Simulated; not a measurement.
## TlCl: electronic free energy of the static lattice less the lowest against volume, fitted and tested on a withheld row

System: TlCl, 1 Tl and 1 Cl in the cell, space group Fm-3m. From the study “TlCl (Fm-3m): a volume series of phonon spectra”.

Method: DFT LDA, scalar-relativistic, plane waves, PAW. Settings shared by all rows: cutoff 420 eV, 8×8×8 k-mesh, fixed occupations. Imaginary modes appear at V/V0 = 0.97, 0.985 and 1, so too few stable volumes remain for a free-energy fit.

Each row is one run; the cell is scaled evenly and the fractional positions agree within 0.0002.

Computed values, one withheld (times on 2 threads of Arm Neoverse V2, shared host):

| volume (Å³/atom) | electronic free energy of the static lattice less the lowest (meV/atom) | time |
| --- | --- | --- |
| 28.853 | 1.989 | 0.97 s |
| 29.3 | 0.026 | 0.74 s |
| 30.192 | 0.000 | 1.1 s |
| 30.638 | ? | 0.87 s |
| 31.233 | 5.591 | 0.84 s |

**Question.** Choose a law, fit it, and give the withheld electronic free energy of the static lattice less the lowest (volume = 30.638 Å³/atom).

**Law.** Energy against volume follows the Birch–Murnaghan form, which is a polynomial in the Eulerian strain: second order (which fixes B′ at 4), a parabola in t = (V/30.192)^(−2/3) − 1. In symbols, E = c0 + c1 t + c2 t², with electronic free energy of the static lattice less the lowest in meV/atom.

**Fit.** Least squares on 4 rows gives c0 = -0.0082617, c1 = -117.78 and c2 = 5947.5.

| volume (Å³/atom) | t | computed | fit | computed − fit |
| --- | --- | --- | --- | --- |
| 28.853 | 0.030704 | 1.989 | 1.9823 | 0.0067 |
| 29.3 | 0.020194 | 0.026 | 0.0387 | -0.0127 |
| 30.192 | 0 | 0.000 | -0.0083 | 0.0083 |
| 31.233 | -0.022345 | 5.591 | 5.5933 | -0.0023 |

The slope vanishes at t = 0.009902, so the minimum lies at V = 30.192 × (1 + t)^(−3/2) = 29.75 Å³/atom. There B = V d²E/dV² = (4/9)(1 + t)² (d²E/dt²) / V = 29 GPa.

**Prediction.** At volume = 30.638 Å³/atom, t = -0.0097284, so the law predicts 1.7004 meV/atom. The computed value is 1.718 meV/atom, 0.0176 above the prediction. The row lies between fitted rows, so this is an interpolation.

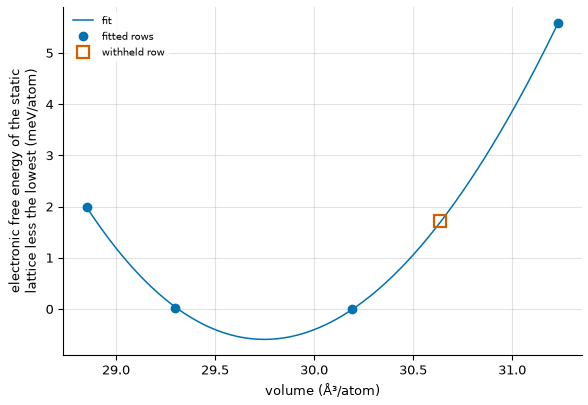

The rows, the fitted law and the withheld row.

[Hosts, paths, dates, database ids (printed as entryN), source tags and the programs' standing remarks are cut or masked in the printed files.]

[A step with changed settings may run another functional than the one named; its input shows which.]
